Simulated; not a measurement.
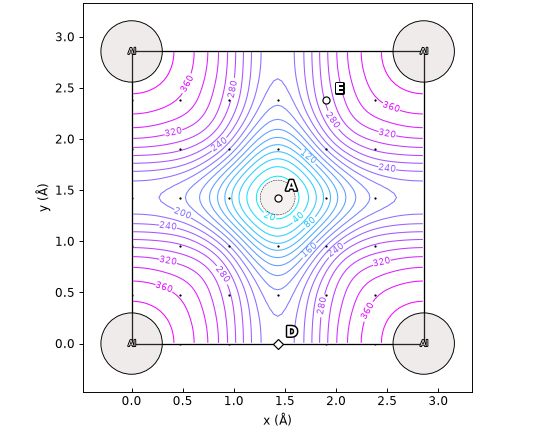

Si on an Al(100) slab cut from the Fm-3m phase, its upper half relaxed before the scan (3 atoms of substrate and one adsorbate in a 1 × 1 cell). Si is moved over the surface cell; relaxed at each place: the height of the adsorbate's atoms; substrate rigid; the origin of the map has the adsorbate above Al3. Places are given modulo a cell vector. The map is drawn in real space over the plane of the surface. Grid: 6 × 6 points; 10 points were computed and 26 follow by symmetry. Energies are in meV, from the lowest grid point. With one adsorbate in each 1 × 1 cell, its nearest image is 2.9 Å away, so neighbouring adsorbates interact. Theory: DFT PBE, scalar-relativistic, plane waves, PAW. Settings: cutoff 420 eV, k-mesh 9×9×1, gaussian smearing 0.1 eV, no spin polarisation.

The picture shows contour lines labelled in meV, dots at the grid points, labelled circles for the atoms of the top layer and small ones for the second layer, the outline of one cell of the plane, lettered points. Between grid points the surface is interpolated.

Question: Is D the lowest point of the computed grid?

Answer: No. D lies 205 meV above the lowest grid point, which is at a fourfold hollow over a second-layer Al atom, (3/6, 3/6) of the cell vectors.

Question: What kind of point is each of A, D, E: minimum, saddle, maximum or slope?

Answer: A: minimum; D: saddle point; E: on a slope. (In these two coordinates alone; a stationary point may lie a little off the grid point.)

Question: Rank the lettered points by energy, lowest first.

Answer: A (0 meV), D (205 meV), E (284 meV).

PAW datasets: the set soft_1.

Cost: the run behind this (4 atoms in its input) took 1.8 min of wall time on one thread of Intel Xeon Platinum 8488C (Sapphire Rapids). Launch command: `dft run input.yaml --threads 1 --pin off --max-ram 3072MiB --backend cpu --events-out ev --progress --plain --runs-dir out`. The host was shared with other jobs. The program was a development build.
